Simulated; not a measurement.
## Single-point calculation of CuTe (part 1 of 2)

- system: CuTe (Pmmn, 4 atoms in the cell)
- method: DFT LDA+U+J, scalar-relativistic, plane waves, PAW, U = 8 eV, J = 0.9 eV on Cu atom 1 d; U = 8 eV, J = 0.9 eV on Cu atom 2 d, spin-polarised

The structure derives from an entry of the Crystallography Open Database. It belongs to a series of runs on one base structure; here: random orbitals: random, high filling. Figures and captions count atoms from 1; the log counts them from 0 in places.

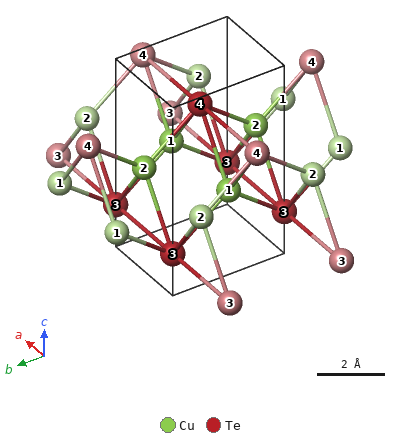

*The input geometry (ball-and-stick view of the cell of the calculation, seen at an oblique angle; neighbours outside the cell are drawn fainter; atoms are numbered from 1 in the order of the input).*

**The input**
```yaml
crystal:
  lattice:
    - [3.09999976, 0.0, 0.0]
    - [0.0, 4.01999969, 0.0]
    - [0.0, 0.0, 6.85999947]
  atoms:
    - { symbol: Cu, position: [0.0, 0.5, 0.449], spin: 1.0 }
    - { symbol: Cu, position: [0.5, 0.0, 0.551], spin: -1.0 }
    - { symbol: Te, position: [0.0, 0.0, 0.223] }
    - { symbol: Te, position: [0.5, 0.5, 0.777] }
basis:
  ecutwfc: 420
  ecutrho_ratio: 4
kpoints:
  mp_grid: { grid: [6, 5, 3] }
hamiltonian:
  xc: lda
  hubbard:
    sites:
      - { site: 0, l: d, u: 8.0, j: 0.9, starting_ns: [{ spin: up, occupation_matrix: s0up }, { spin: down, occupation_matrix: s0down }] }
      - { site: 1, l: d, u: 8.0, j: 0.9, starting_ns: [{ spin: up, occupation_matrix: s1up }, { spin: down, occupation_matrix: s1down }] }
    occupation_matrices:
      s0up:
        matrix:
          - [0.97, 0.0, 0.0, 0.0, 0.0]
          - [0.0, 0.97, 0.0, 0.0, 0.0]
          - [0.0, 0.0, 0.97, 0.0, 0.0]
          - [0.0, 0.0, 0.0, 0.97, 0.0]
          - [0.0, 0.0, 0.0, 0.0, 0.97]
      s0down:
        matrix:
          - [0.22222, 0.03361, -0.31088, -0.07562, 0.21845]
          - [0.03361, 0.96849, 0.01397, 0.0034, -0.00982]
          - [-0.31088, 0.01397, 0.84076, -0.03144, 0.09082]
          - [-0.07562, 0.0034, -0.03144, 0.96235, 0.02209]
          - [0.21845, -0.00982, 0.09082, 0.02209, 0.90618]
      s1up:
        matrix:
          - [0.22222, 0.03361, -0.31088, -0.07562, 0.21845]
          - [0.03361, 0.96849, 0.01397, 0.0034, -0.00982]
          - [-0.31088, 0.01397, 0.84076, -0.03144, 0.09082]
          - [-0.07562, 0.0034, -0.03144, 0.96235, 0.02209]
          - [0.21845, -0.00982, 0.09082, 0.02209, 0.90618]
      s1down:
        matrix:
          - [0.97, 0.0, 0.0, 0.0, 0.0]
          - [0.0, 0.97, 0.0, 0.0, 0.0]
          - [0.0, 0.0, 0.97, 0.0, 0.0]
          - [0.0, 0.0, 0.0, 0.97, 0.0]
          - [0.0, 0.0, 0.0, 0.0, 0.97]
    ns_hold: until_converged
scf:
  occupations: { method: gaussian, width: 0.05 }
  lower_state_search: "off"
  max_iter: 150
output:
  forces: true
  stress: true
  eigenvalues: true
  populations: true
  hubbard: { sites: [{ site: 0, l: d }, { site: 1, l: d }] }
  write_density: true
  write_potential: true
  elf: true
  volumetric_format: npy
magnetization:
  spin_polarized: true
```

Run on 2 threads of Intel Xeon (Sapphire Rapids), 16 GiB of memory available, shared host.

Command:
```bash
dft run input.yaml --threads 2 --pin off --max-ram 3072MiB --backend cpu --events-out ev --progress --plain --runs-dir out
```

**Output**
```
Warning: crystal.symmetry: narrowed to the stabiliser of the occupation matrices — unitary ops 4 → 1, anti-unitary 4 → 1; lowered by the specified shells (site 0, l: d), (site 1, l: d); largest admitted image defect 4.4e-16, smallest excluded 4.4e-1 — at a splitting's scale: the group the occupation matrices' own texture admits
Cu: projections on atomic orbitals take those of the free atom [Ne] 3s2 3p6 3d10 4s1, of charge +0.00 (hamiltonian.pseudopotentials.projection_atoms); the dataset's partial waves leave at most 2.0e-6 of an orbital's norm unspanned inside its sphere
Te: projections on atomic orbitals take those of the free atom [Kr] 4d10 5s2 5p4, of charge +0.00 (hamiltonian.pseudopotentials.projection_atoms); the dataset's partial waves leave at most 7.8e-6 of an orbital's norm unspanned inside its sphere
Engine: dft, x86_64-unknown-linux-gnu
Pseudopotentials: kind: paw
Pseudopotential: Cu, paw, valence charge 19, recommended cutoff 420 eV (normal), Cu.paw
Pseudopotential: Te, paw, valence charge 16, recommended cutoff 420 eV (normal), Te.paw
Functional definition: SPW92
  exchange = slater_x
  correlation = pw_c
Crystal: 4 atoms, lattice volume = 85.489 Å³
Basis set: ecut = 420 eV, 1697 PW (Γ)
Bands: 44, of which v1, the nominal top of the filled ones, is band 35 counted from 1 (34 counted from 0)
Symmetry: 1 space group operations
k-points: 46 of 90 (time reversal used)
Non-local potential: Cu, projectors of the file, l = 0: 3, l = 1: 2, l = 2: 3, l = 3: 1
Non-local potential: Te, projectors of the file, l = 0: 2, l = 1: 2, l = 2: 2, l = 3: 2
PAW form: soft (Blöchl's): semilocal exchange-correlation on the pseudo side does not see the compensation charge
PAW frozen core: Cu, regenerated for the run's functional, and the local potential with it (the file was generated under x = pbe(κ = 0.804, μ = 0.2195149727645171), c = pbe(β = 0.06672455060314922))
PAW frozen core: Te, regenerated for the run's functional, and the local potential with it (the file was generated under x = pbe(κ = 0.804, μ = 0.2195149727645171), c = pbe(β = 0.06672455060314922))
PAW one-centre angular grid: Cu, 590 points (default); XC on 64 Gauss nodes
PAW one-centre angular grid: Te, 590 points (default); XC on 64 Gauss nodes
Initial density: superposition of atomic densities (chi_scale 0.1, normalization cell)
Starting moments: Σ|m| = 2 μB on 2 of 4 sites
Initial wavefunctions: pseudopotential atomic-orbital guess
Functional: x = slater, c = lda
SCF iter   1: F=—  HF=-26762.171309 eV  |F-HF|=—  |Δ(HF+E_count)|=         —  Δρ=9.73e-2 (↑9.73e-2 ↓9.73e-2)  dr2=2.41e1  dr2_m=4.13e-1  M=-0.000 μB ∫|m|=1.842 μB  β_m=0.30  ethr=3.10e-3  ⟨swp⟩=7.5  Hψ=16682  notcnv=0  defer=37
preconditioner: auto → Kerker (q_TF=auto, 2.639 Å⁻¹)  [metal: Δε(μ)=0.009 eV  Ē_g=10.682 eV  σ=0.050 eV  W_gap=0.11  n_scr=24 (ndim 8)  ℏωp=23.4 eV  f_vac=0.038  D(μ)=2.95/eV (n_scr^D=20)]
spin=Collinear: Kerker preconditioning applied to the charge; magnetization (m = ρ↑ − ρ↓) channel mixes plain (no charge-response kernel on spin).
SCF iter   2: F=—  HF=-26759.315472 eV  |F-HF|=—  |Δ(HF+E_count)|=    2.86e0  Δρ=4.41e-2 (↑4.41e-2 ↓4.41e-2)  dr2=3.36e-1  dr2_m=1.37e0  M=-0.000 μB ∫|m|=0.853 μB  β_m=0.30  ethr=3.10e-3  ⟨swp⟩=3.1  Hψ=8849  notcnv=0  defer=338
SCF iter   3: F=—  HF=-26759.013231 eV  |F-HF|=—  |Δ(HF+E_count)|=   3.02e-1  Δρ=2.83e-2 (↑2.83e-2 ↓2.83e-2)  dr2=1.70e0  dr2_m=2.32e-1  M=0.000 μB ∫|m|=1.224 μB  β_m=0.30  ethr=4.79e-4  ⟨swp⟩=2.6  Hψ=8582  notcnv=0  defer=338
SCF iter   4: F=—  HF=-26759.073654 eV  |F-HF|=—  |Δ(HF+E_count)|=   6.04e-2  Δρ=5.73e-2 (↑5.72e-2 ↓5.73e-2)  dr2=3.81e0  dr2_m=1.55e0  M=-0.001 μB ∫|m|=0.332 μB  β_m=0.30  ethr=4.79e-4  ⟨swp⟩=3.0  Hψ=6044  notcnv=0  defer=338
SCF iter   5: F=—  HF=-26759.011015 eV  |F-HF|=—  |Δ(HF+E_count)|=   6.26e-2  Δρ=4.07e-2 (↑4.07e-2 ↓4.07e-2)  dr2=2.48e0  dr2_m=7.10e-1  M=-0.001 μB ∫|m|=0.358 μB  β_m=0.30  ethr=4.79e-4  ⟨swp⟩=2.0  Hψ=6614  notcnv=0  defer=378
SCF iter   6: F=—  HF=-26758.997493 eV  |F-HF|=—  |Δ(HF+E_count)|=   1.35e-2  Δρ=3.24e-2 (↑3.24e-2 ↓3.24e-2)  dr2=2.05e0  dr2_m=3.51e-1  M=-0.001 μB ∫|m|=0.354 μB  β_m=0.30  ethr=4.79e-4  ⟨swp⟩=2.0  Hψ=3984  notcnv=0  defer=378
SCF iter   7: F=—  HF=-26758.853562 eV  |F-HF|=—  |Δ(HF+E_count)|=   1.44e-1  Δρ=1.42e-2 (↑1.42e-2 ↓1.40e-2)  dr2=4.77e-1  dr2_m=5.94e-2  M=0.001 μB ∫|m|=0.525 μB  β_m=0.30  ethr=4.79e-4  ⟨swp⟩=2.0  Hψ=4899  notcnv=0  defer=378
SCF iter   8: F=—  HF=-26758.846174 eV  |F-HF|=—  |Δ(HF+E_count)|=   7.39e-3  Δρ=1.23e-2 (↑1.16e-2 ↓1.23e-2)  dr2=3.79e-1  dr2_m=2.65e-2  M=-0.006 μB ∫|m|=0.536 μB  β_m=0.30  ethr=4.79e-4  ⟨swp⟩=1.3  Hψ=4860  notcnv=0  defer=340
SCF iter   9: F=—  HF=-26758.816825 eV  |F-HF|=—  |Δ(HF+E_count)|=   2.93e-2  Δρ=4.99e-3 (↑3.06e-3 ↓4.99e-3)  dr2=5.28e-3  dr2_m=1.21e-2  M=0.018 μB ∫|m|=0.721 μB  β_m=1.00  ethr=4.79e-4  ⟨swp⟩=2.0  Hψ=4180  notcnv=0  defer=340
SCF iter  10: F=—  HF=-26758.818165 eV  |F-HF|=—  |Δ(HF+E_count)|=   1.34e-3  Δρ=2.37e-3 (↑8.20e-4 ↓2.37e-3)  dr2=6.06e-3  dr2_m=1.06e-3  M=-0.002 μB ∫|m|=0.709 μB  β_m=0.30  ethr=7.55e-6  ⟨swp⟩=2.1  Hψ=6955  notcnv=0  defer=334
SCF iter  11: F=—  HF=-26758.820149 eV  |F-HF|=—  |Δ(HF+E_count)|=   1.98e-3  Δρ=1.30e-3 (↑7.09e-4 ↓1.30e-3)  dr2=3.06e-3  dr2_m=1.48e-4  M=0.004 μB ∫|m|=0.718 μB  β_m=0.30  ethr=7.55e-6  ⟨swp⟩=1.0  Hψ=3834  notcnv=0  defer=334
SCF iter  12: F=—  HF=-26758.821247 eV  |F-HF|=—  |Δ(HF+E_count)|=   1.10e-3  Δρ=9.58e-4 (↑2.28e-4 ↓9.58e-4)  dr2=9.52e-4  dr2_m=1.92e-4  M=-0.002 μB ∫|m|=0.721 μB  β_m=0.30  ethr=4.37e-6  ⟨swp⟩=2.0  Hψ=5133  notcnv=0  defer=334
SCF iter  13: F=—  HF=-26758.821819 eV  |F-HF|=—  |Δ(HF+E_count)|=   5.72e-4  Δρ=1.16e-3 (↑1.16e-3 ↓6.24e-4)  dr2=7.51e-4  dr2_m=4.74e-4  M=-0.002 μB ∫|m|=0.740 μB  β_m=1.00  ethr=1.36e-6  ⟨swp⟩=1.7  Hψ=4080  notcnv=0  defer=334
SCF iter  14: F=—  HF=-26758.822204 eV  |F-HF|=—  |Δ(HF+E_count)|=   3.84e-4  Δρ=1.20e-3 (↑1.20e-3 ↓9.03e-4)  dr2=2.14e-3  dr2_m=4.16e-4  M=0.001 μB ∫|m|=0.722 μB  β_m=0.30  ethr=1.07e-6  ⟨swp⟩=2.0  Hψ=6109  notcnv=0  defer=334
SCF iter  15: F=—  HF=-26758.822269 eV  |F-HF|=—  |Δ(HF+E_count)|=   6.50e-5  Δρ=1.12e-4 (↑1.12e-4 ↓6.22e-5)  dr2=1.56e-5  dr2_m=9.90e-7  M=0.000 μB ∫|m|=0.735 μB  β_m=0.30  ethr=1.07e-6  ⟨swp⟩=1.3  Hψ=3865  notcnv=0  defer=334
Mixer restart at iter 15: flushing history
spin-set hold released at iteration 15 (site moments' squared step at or under half its running peak, from the soft ceiling on): the magnetisation degrees of freedom join the quasi-Newton model from the next iteration; the mixer history was flushed
SCF iter  16: F=—  HF=-26758.822439 eV  |F-HF|=—  |Δ(HF+E_count)|=   1.70e-4  Δρ=1.91e-4 (↑1.54e-4 ↓1.91e-4)  dr2=3.07e-5  dr2_m=1.77e-5  M=0.000 μB ∫|m|=0.739 μB  β_m=0.65  ethr=2.23e-8  ⟨swp⟩=2.0  Hψ=6938  notcnv=0  defer=334
SCF iter  17: F=—  HF=-26758.822591 eV  |F-HF|=—  |Δ(HF+E_count)|=   1.52e-4  Δρ=1.34e-4 (↑1.24e-4 ↓1.34e-4)  dr2=2.91e-5  dr2_m=7.02e-7  M=-0.000 μB ∫|m|=0.738 μB  β_m=0.76  ethr=2.23e-8  ⟨swp⟩=2.0  Hψ=6934  notcnv=0  defer=334
SCF iter  18: F=—  HF=-26758.822631 eV  |F-HF|=—  |Δ(HF+E_count)|=   4.02e-5  Δρ=4.16e-4 (↑2.08e-4 ↓4.16e-4)  dr2=2.16e-4  dr2_m=3.02e-5  M=0.001 μB ∫|m|=0.744 μB  β_m=0.64  ethr=2.23e-8  ⟨swp⟩=2.0  Hψ=6953  notcnv=0  defer=334  recentre
SCF iter  19: F=—  HF=-26758.822614 eV  |F-HF|=—  |Δ(HF+E_count)|=   1.75e-5  Δρ=3.01e-4 (↑3.01e-4 ↓2.44e-4)  dr2=1.19e-4  dr2_m=2.38e-5  M=-0.004 μB ∫|m|=0.740 μB  β_m=0.39  ethr=2.23e-8  ⟨swp⟩=2.0  Hψ=6898  notcnv=0  defer=334
SCF iter  20: F=—  HF=-26758.822611 eV  |F-HF|=—  |Δ(HF+E_count)|=   2.92e-6  Δρ=6.15e-5 (↑5.25e-5 ↓6.15e-5)  dr2=5.37e-6  dr2_m=9.82e-7  M=-0.001 μB ∫|m|=0.740 μB  β_m=0.69  ethr=2.23e-8  ⟨swp⟩=2.0  Hψ=4886  notcnv=0  defer=334
SCF iter  21: F=—  HF=-26758.822611 eV  |F-HF|=—  |Δ(HF+E_count)|=   8.06e-8  Δρ=2.35e-5 (↑9.08e-6 ↓2.35e-5)  dr2=5.01e-7  dr2_m=7.08e-8  M=-0.000 μB ∫|m|=0.740 μB  β_m=0.85  ethr=7.68e-9  ⟨swp⟩=1.2  Hψ=3730  notcnv=0  defer=334
SCF iter  22: F=—  HF=-26758.822611 eV  |F-HF|=—  |Δ(HF+E_count)|=   3.82e-8  Δρ=2.68e-6 (↑2.68e-6 ↓2.26e-6)  dr2=1.29e-8  dr2_m=1.55e-9  M=0.000 μB ∫|m|=0.740 μB  β_m=0.85  ethr=7.15e-10  ⟨swp⟩=1.9  Hψ=3793  notcnv=0  defer=334
Mixer restart at iter 22: flushing history
SCF iter  23: F=—  HF=-26758.836705 eV  |F-HF|=—  |Δ(HF+E_count)|=         —  Δρ=4.27e-4 (↑4.27e-4 ↓4.25e-4)  dr2=3.26e-4  dr2_m=7.31e-5  M=0.000 μB ∫|m|=0.732 μB  β_m=0.85  ethr=1.85e-11  ⟨swp⟩=3.4  Hψ=5585  notcnv=0  defer=334
SCF iter  24: F=—  HF=-26764.096637 eV  |F-HF|=—  |Δ(HF+E_count)|=    5.26e0  Δρ=3.31e-2 (↑3.31e-2 ↓3.31e-2)  dr2=1.80e0  dr2_m=4.50e-1  M=-0.000 μB ∫|m|=0.100 μB  β_m=0.00  ethr=1.85e-11  ⟨swp⟩=7.9  Hψ=16358  notcnv=0  defer=334
SCF iter  25: F=—  HF=-26764.099043 eV  |F-HF|=—  |Δ(HF+E_count)|=   2.41e-3  Δρ=3.30e-2 (↑3.30e-2 ↓3.30e-2)  dr2=1.78e0  dr2_m=4.48e-1  M=-0.000 μB ∫|m|=0.099 μB  β_m=0.00  ethr=1.85e-11  ⟨swp⟩=4.0  Hψ=12300  notcnv=0  defer=334
SCF iter  26: F=—  HF=-26764.097437 eV  |F-HF|=—  |Δ(HF+E_count)|=   1.61e-3  Δρ=3.29e-2 (↑3.29e-2 ↓3.29e-2)  dr2=1.78e0  dr2_m=4.45e-1  M=-0.000 μB ∫|m|=0.099 μB  β_m=0.00  ethr=1.85e-11  ⟨swp⟩=3.7  Hψ=9008  notcnv=0  defer=334
SCF iter  27: F=—  HF=-26764.069361 eV  |F-HF|=—  |Δ(HF+E_count)|=   2.81e-2  Δρ=3.22e-2 (↑3.22e-2 ↓3.22e-2)  dr2=1.67e0  dr2_m=4.41e-1  M=-0.000 μB ∫|m|=0.100 μB  β_m=0.01  ethr=1.85e-11  ⟨swp⟩=5.2  Hψ=14691  notcnv=0  defer=334
SCF iter  28: F=—  HF=-26764.112398 eV  |F-HF|=—  |Δ(HF+E_count)|=   4.30e-2  Δρ=3.28e-2 (↑3.28e-2 ↓3.28e-2)  dr2=1.84e0  dr2_m=4.47e-1  M=-0.000 μB ∫|m|=0.100 μB  β_m=0.00  ethr=1.85e-11  ⟨swp⟩=6.0  Hψ=15732  notcnv=0  defer=334
SCF iter  29: F=—  HF=-26764.176550 eV  |F-HF|=—  |Δ(HF+E_count)|=   6.42e-2  Δρ=3.36e-2 (↑3.36e-2 ↓3.36e-2)  dr2=1.96e0  dr2_m=4.57e-1  M=-0.000 μB ∫|m|=0.099 μB  β_m=0.04  ethr=1.85e-11  ⟨swp⟩=5.5  Hψ=14620  notcnv=0  defer=334
SCF iter  30: F=—  HF=-26764.388672 eV  |F-HF|=—  |Δ(HF+E_count)|=   2.12e-1  Δρ=3.57e-2 (↑3.57e-2 ↓3.57e-2)  dr2=2.18e0  dr2_m=5.10e-1  M=-0.000 μB ∫|m|=0.097 μB  β_m=0.01  ethr=1.85e-11  ⟨swp⟩=6.0  Hψ=15379  notcnv=0  defer=334
SCF iter  31: F=—  HF=-26764.264063 eV  |F-HF|=—  |Δ(HF+E_count)|=   1.25e-1  Δρ=3.10e-2 (↑3.10e-2 ↓3.10e-2)  dr2=1.46e0  dr2_m=4.53e-1  M=0.000 μB ∫|m|=0.096 μB  β_m=0.06  ethr=1.85e-11  ⟨swp⟩=6.2  Hψ=19375  notcnv=0  defer=374
SCF iter  32: F=—  HF=-26764.335444 eV  |F-HF|=—  |Δ(HF+E_count)|=   7.14e-2  Δρ=2.13e-2 (↑2.13e-2 ↓2.13e-2)  dr2=3.51e-1  dr2_m=2.81e-1  M=0.000 μB ∫|m|=0.084 μB  β_m=0.22  ethr=1.85e-11  ⟨swp⟩=7.5  Hψ=21882  notcnv=0  defer=374
SCF iter  33: F=—  HF=-26764.502398 eV  |F-HF|=—  |Δ(HF+E_count)|=   1.67e-1  Δρ=1.41e-2 (↑1.41e-2 ↓1.41e-2)  dr2=1.07e-1  dr2_m=1.21e-1  M=0.000 μB ∫|m|=0.059 μB  β_m=0.78  ethr=1.85e-11  ⟨swp⟩=6.4  Hψ=19916  notcnv=0  defer=354
SCF iter  34: F=—  HF=-26764.741614 eV  |F-HF|=—  |Δ(HF+E_count)|=   2.39e-1  Δρ=1.84e-3 (↑1.84e-3 ↓1.84e-3)  dr2=2.14e-2  dr2_m=4.02e-4  M=0.000 μB ∫|m|=0.015 μB  β_m=0.80  ethr=1.85e-11  ⟨swp⟩=7.5  Hψ=21169  notcnv=0  defer=354
SCF iter  35: F=—  HF=-26764.740999 eV  |F-HF|=—  |Δ(HF+E_count)|=   6.15e-4  Δρ=4.66e-4 (↑4.64e-4 ↓4.66e-4)  dr2=2.46e-3  dr2_m=3.25e-5  M=0.000 μB ∫|m|=0.003 μB  β_m=0.86  ethr=1.85e-11  ⟨swp⟩=6.1  Hψ=19235  notcnv=0  defer=354
SCF iter  36: F=—  HF=-26764.740235 eV  |F-HF|=—  |Δ(HF+E_count)|=   7.64e-4  Δρ=3.43e-4 (↑3.43e-4 ↓3.41e-4)  dr2=5.87e-4  dr2_m=2.06e-6  M=0.000 μB ∫|m|=0.000 μB  β_m=0.87  ethr=1.85e-11  ⟨swp⟩=5.9  Hψ=14375  notcnv=0  defer=354
SCF iter  37: F=—  HF=-26764.740236 eV  |F-HF|=—  |Δ(HF+E_count)|=   8.09e-7  Δρ=1.72e-4 (↑1.72e-4 ↓1.67e-4)  dr2=2.15e-4  dr2_m=3.52e-7  M=0.000 μB ∫|m|=0.000 μB  β_m=0.94  ethr=1.85e-11  ⟨swp⟩=4.9  Hψ=11885  notcnv=0  defer=354
SCF iter  38: F=—  HF=-26764.740207 eV  |F-HF|=—  |Δ(HF+E_count)|=   2.86e-5  Δρ=1.30e-4 (↑1.07e-4 ↓1.30e-4)  dr2=3.14e-5  dr2_m=1.15e-7  M=-0.000 μB ∫|m|=0.000 μB  β_m=0.83  ethr=1.85e-11  ⟨swp⟩=5.0  Hψ=11977  notcnv=0  defer=354
SCF iter  39: F=—  HF=-26764.740205 eV  |F-HF|=—  |Δ(HF+E_count)|=   2.07e-6  Δρ=1.11e-4 (↑1.11e-4 ↓9.25e-5)  dr2=2.15e-5  dr2_m=7.50e-8  M=-0.000 μB ∫|m|=0.000 μB  β_m=0.64  ethr=1.85e-11  ⟨swp⟩=4.1  Hψ=11519  notcnv=0  defer=354
SCF iter  40: F=—  HF=-26764.740200 eV  |F-HF|=—  |Δ(HF+E_count)|=   5.23e-6  Δρ=4.35e-5 (↑4.35e-5 ↓3.53e-5)  dr2=3.94e-6  dr2_m=1.74e-8  M=-0.000 μB ∫|m|=0.000 μB  β_m=0.66  ethr=1.85e-11  ⟨swp⟩=4.1  Hψ=10879  notcnv=0  defer=354
SCF iter  41: F=—  HF=-26764.740199 eV  |F-HF|=—  |Δ(HF+E_count)|=   1.06e-6  Δρ=1.85e-5 (↑1.85e-5 ↓1.67e-5)  dr2=8.62e-7  dr2_m=3.61e-9  M=-0.000 μB ∫|m|=0.000 μB  β_m=0.63  ethr=1.85e-11  ⟨swp⟩=3.6  Hψ=8694  notcnv=0  defer=354
iter 42 did not close the SCF: its close was put off for a magnetic moment that had not settled (scf_convergence_deferred on its scf_iter line)
```

The run behind this (4 atoms in its input) needed 56 s of wall time on 2 threads of Intel Xeon Platinum 8488C (Sapphire Rapids). The machine was shared, and the program was a development build.
